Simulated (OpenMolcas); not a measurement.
**Run report: Ti³⁺, multiconfigurational calculation**

Ti³⁺, among 4 point charges of −0.98 e at 1.94 Å, square (D4h), whose field is part of the energies. Computed at this level: state-averaged CASSCF, active space 1 electron in the shell 3d, basis ANO-RCC-VTZP, DKH2 scalar Hamiltonian, spin-orbit coupling by RASSI with atomic mean-field integrals (OpenMolcas).

## Results in brief

- outcome: converged
- energy of the lowest spin-free term: −854.31389 hartree
- energy of the lowest spin-orbit level: −854.31399 hartree
- largest spread among components of a term: 0.0 cm⁻¹
- hardware: 1 CPU thread, shared host
- wall time: 1.4 s

## Notes

To bear in mind: point charges lack covalency, field too small at true ligand charges.

## Input
```
&GATEWAY
Coord
1

Ti 0.0 0.0 0.0
Basis=ANO-RCC-VTZP
Group=XYZ
NoMove
AngMom=0.0 0.0 0.0
AMFI
XField
2 Angstrom 0
1.940000 0.000000 0.000000 -0.980000
0.000000 1.940000 0.000000 -0.980000
&SEWARD
&RASSCF
FileOrb=start.orb
Symmetry=1
Spin=2
nActEl=1 0 0
Inactive=3 6
Ras2=5 0
CIRoot=5 5 1
SDav=5
CIMx=300
Iter=120 100
PrWF=0.3
OrbListing=Nothing
MaxOrb=0
>>> COPY $Project.JobIph JOB001
&RASSI
NrOfJobIphs=1 5
1 2 3 4 5
IphNames
JOB001
EJob
SpinOrbit
DIPRint=1.0
SOCoupling=1000.0
Subsets=2
Property=9
'ANGMOM' 1 'ANGMOM' 2 'ANGMOM' 3 'MLTPL  1' 1 'MLTPL  1' 2 'MLTPL  1' 3
'AMFI' 1 'AMFI' 2 'AMFI' 3
SOProperty=3
'ANGMOM' 1 'ANGMOM' 2 'ANGMOM' 3
```

The file start.orb holds starting orbitals from an earlier step. A driver script formed the levels outside the program, from RASSI's spin-orbit matrix and the active-space energies, averaged over the components of each term or state.

Launched with:
```bash
OMP_NUM_THREADS=1 MOLCAS_MEM=1689 MOLCAS_PROJECT=a pymolcas a.inp > a.log  # once for each step of the input, in one work folder
```

## The program's output (extracts)
```
--- SEWARD ---
Basis set label: TI.ANO-RCC...6S5P3D2F1G.

      Electronic valence basis set:
      ------------------
      Associated Effective Charge  22.000000 au
      Associated Actual Charge     22.000000 au
      Nuclear Model: Point charge

      Shell  nPrim  nBasis  Cartesian Spherical Contaminant
         s      21       6        X
         p      15       5        X
         d      10       3                 X
         f       6       2                 X
         g       4       1                 X
                  Relativistic Douglas-Kroll-Hess integrals:
                    - DKH order of Hamiltonian: 2
                    - DKH order of Properties : 0
                  Atomic mean-field integrals
--- RASSCF ---
Wave function specifications:
      -----------------------------

      Number of closed shell electrons          18
      Number of electrons in active shells       1
      Max number of holes in RAS1 space          0
      Max nr of electrons in RAS3 space          0
      Number of inactive orbitals                9
      Number of active orbitals                  5
      Number of secondary orbitals              45
      Spin quantum number                      0.5
      State symmetry                             1
Orbital specifications:
      -----------------------

      Symmetry species                           1   2
                                                ag  au
      Frozen orbitals                            0   0
      Inactive orbitals                          3   6
      Active orbitals                            5   0
      RAS1 orbitals                              0   0
      RAS2 orbitals                              5   0
      RAS3 orbitals                              0   0
      Secondary orbitals                        22  23
      Deleted orbitals                           0   0
      Number of basis functions                 30  29
      Number of CSFs                             5
      Number of root(s) required                 5
      Iter CI   SX   CI       RASSCF       Energy    max ROT     max BLB   max BLB  Level Ln srch  Step   QN
          iter iter root      energy       change     param      element    value   shift minimum  type update
 Nr of preliminary CI iterations:   1
        1   1   10    0  -854.20883223    0.00E+00  -2.28E-01*   4  10 2 -2.46E-01*  0.31   0.00    SX    NO
        2   1   10    0  -854.29212247   -8.33E-02* -2.63E-02    6  12 2  6.28E-02*  0.41   0.00    SX    NO
        3   1    9    0  -854.29442509   -2.30E-03* -6.48E-03    1  10 2  5.79E-03*  0.40   0.00    SX    NO
        4   1    8    0  -854.29451597   -9.09E-05* -2.01E-03    6  12 2  2.75E-03*  0.40   0.00    SX    NO
        5   1    7    0  -854.29452129   -5.31E-06* -7.87E-04    6  12 2  4.90E-04*  0.40   1.31    QN   YES
        6   1    5    0  -854.29452171   -4.19E-07* -4.92E-05    6   9 2 -5.16E-05   0.40   0.99    QN   YES
        7   1    5    0  -854.29452171   -2.34E-09   1.74E-05    6   9 2 -1.10E-05   0.40   1.23    QN   YES
      Convergence after  7 iterations
        8   1    5    0  -854.29452171   -1.65E-10   1.74E-05    4  10 2 -1.10E-06   0.40   1.23    QN   YES
      Natural orbitals and occupation numbers for root  1
      sym 1:   0.000000   0.000000   1.000000  -0.000000   0.000000
      Natural orbitals and occupation numbers for root  2
      sym 1:   0.000000   1.000000  -0.000000  -0.000000   0.000000
      Natural orbitals and occupation numbers for root  3
      sym 1:  -0.000000  -0.000000  -0.000000   1.000000   0.000000
::    RASSCF root number  1 Total energy:   -854.31388917
::    RASSCF root number  2 Total energy:   -854.30702233
::    RASSCF root number  3 Total energy:   -854.30702233
::    RASSCF root number  4 Total energy:   -854.28109117
::    RASSCF root number  5 Total energy:   -854.26358355
--- RASSI ---
SPIN-FREE ENERGIES:
  (Shifted by EMIN (a.u.) =       -854.3138891725)

 SF State       Relative EMIN(au)   Rel lowest level(eV)    D:o, cm**(-1)      L_eff

     1             0.0000000000        0.0000000000              0.0000         2.0
     2             0.0068668441        0.1868563470           1507.0981         2.0
     3             0.0068668441        0.1868563470           1507.0981         2.0
     4             0.0327979977        0.8924789826           7198.3284         2.0
     5             0.0503056185        1.3688856160          11040.8071         2.0
     Dipole printing threshold changed to   1.00000000E+00
Eigenvalues of complex Hamiltonian:
   -----------------------------------
  (Shifted by EMIN (a.u.) =       -854.3138891725)

 SO State       Relative EMIN(au)   Rel lowest level(eV)    D:o, cm**(-1)     J-value

     1            -0.0000975859        0.0000000000              0.0000         2.0
     2            -0.0000975859        0.0000000000              0.0000         2.0
     3             0.0066322454        0.1831280383           1477.0272         2.0
     4             0.0066322454        0.1831280383           1477.0272         2.0
     5             0.0071843983        0.1981528841           1598.2108         1.9
     6             0.0071843983        0.1981528841           1598.2108         1.9
     7             0.0327799295        0.8946427716           7215.7806         1.2
     8             0.0327799295        0.8946427716           7215.7806         1.2
     9             0.0503383171        1.3724308372          11069.4012         1.2
    10             0.0503383171        1.3724308372          11069.4012         1.2
Weights of the five most important spin-orbit-free states for each spin-orbit state.

 SO State  Total energy (au)           Spin-free states, spin, and weights
 -------------------------------------------------------------------------------------------------------
    1        -0.000098       1 0.5  0.9855    3 0.5  0.0073    2 0.5  0.0073    4 0.5  0.0000    5 0.5  0.0000
    2        -0.000098       1 0.5  0.9855    2 0.5  0.0073    3 0.5  0.0073    4 0.5  0.0000    5 0.5  0.0000
    3         0.006632       3 0.5  0.4927    2 0.5  0.4927    1 0.5  0.0145    4 0.5  0.0000    5 0.5  0.0000
    4         0.006632       2 0.5  0.4927    3 0.5  0.4927    1 0.5  0.0145    4 0.5  0.0000    5 0.5  0.0000
    5         0.007184       3 0.5  0.4998    2 0.5  0.4998    4 0.5  0.0004    5 0.5  0.0001    1 0.5  0.0000
    6         0.007184       3 0.5  0.4998    2 0.5  0.4998    4 0.5  0.0004    5 0.5  0.0001    1 0.5  0.0000
    7         0.032780       4 0.5  0.9981    5 0.5  0.0015    2 0.5  0.0002    3 0.5  0.0002    1 0.5  0.0000
    8         0.032780       4 0.5  0.9981    5 0.5  0.0015    2 0.5  0.0002    3 0.5  0.0002    1 0.5  0.0000
    9         0.050338       5 0.5  0.9983    4 0.5  0.0016    2 0.5  0.0001    3 0.5  0.0001    1 0.5  0.0000
   10         0.050338       5 0.5  0.9983    4 0.5  0.0016    2 0.5  0.0001    3 0.5  0.0001    1 0.5  0.0000
 -------------------------------------------------------------------------------------------------------
```

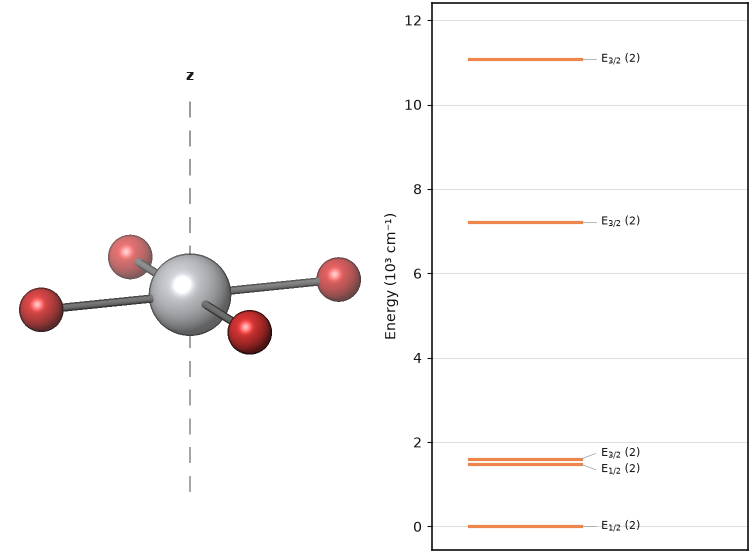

Ti³⁺ (3d) among 4 point charges of −0.98 e at 1.94 Å, arranged as: square (D4h), with its levels. Labels give the representation in O, Td, D4 or D3 as the site allows (double group for half-integer spin) where it could be assigned and, in brackets, the degeneracy; spin-free states, where drawn, share the zero of the spin-orbit levels. The ground level is E₁/₂, a Kramers doublet, 100 % from states of spin multiplicity 2. Its principal g values are 1.39, 1.39 and 1.97. The next level lies at 1,480 cm⁻¹ (E₁/₂).
